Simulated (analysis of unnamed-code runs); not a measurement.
# Polaron hop: hole on S in Sr₂SiS₄

In Sr₂SiS₄ (P2₁/m) one electron was removed, and the hole traps itself on an S atom with the lattice distorted round it. The picture follows the energy (PBEsol+U, 56 atoms) while all atoms move in a straight line from the structure with the hole on one atom to that with it on another, 3.3 Å away, keeping the lowest state found at each point.

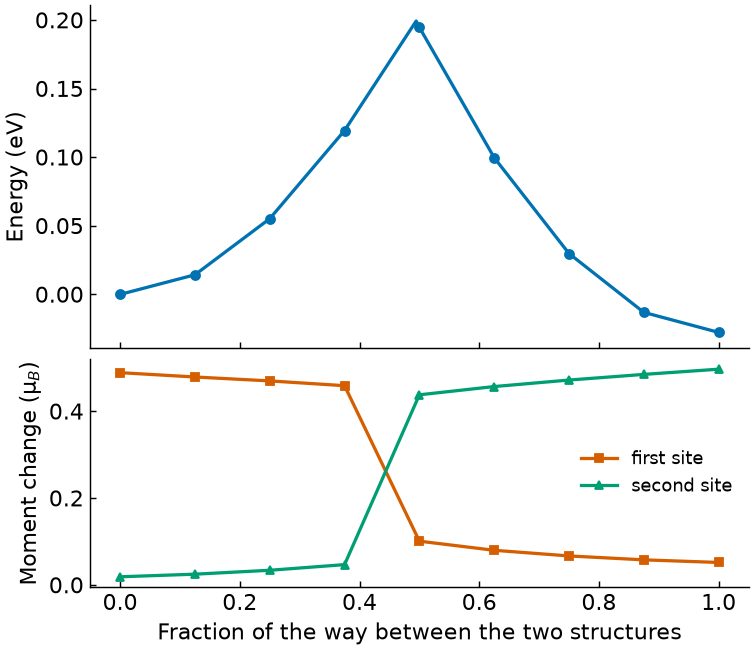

The energy rises to about 0.20 eV, where the state with the hole on the first atom crosses that with it on the second, 0.49 of the way along and the end lies 0.03 eV below the start. At the start the hole sits on the first S atom, whose moment differs from that in the host by 0.49 μB; at the end it sits on the second. The straight line between the structures isn't the lowest path, and only a few of its points were run, so this is a rough figure for the barrier. Both the trapping and the barrier depend on the U that was chosen.

Values given without a source come from calculations.

Measured cost of this study's runs, whether or not they are used above (Sr2SiS4, 56 atoms, k-mesh 1×1×1, cutoff 420 eV), all on 4 threads of Arm Neoverse V2, shared host:

| run | level | charge | runs | wall time |
| --- | --- | --- | --- | --- |
| relaxation of atoms | PBEsol+U | 0 | 1 | 62 s |
| relaxation of atoms | PBEsol+U, spin-polarised | +1 | 2 | 4.1 to 8.1 min each |
| SCF, from a saved state | PBEsol+U, spin-polarised | +1 | 10 | 35 to 49 s each |
| SCF | PBEsol+U, spin-polarised | +1 | 1 | 75 s |

Each time is that of one step. Some steps read the files of earlier runs, which need not all be listed here.
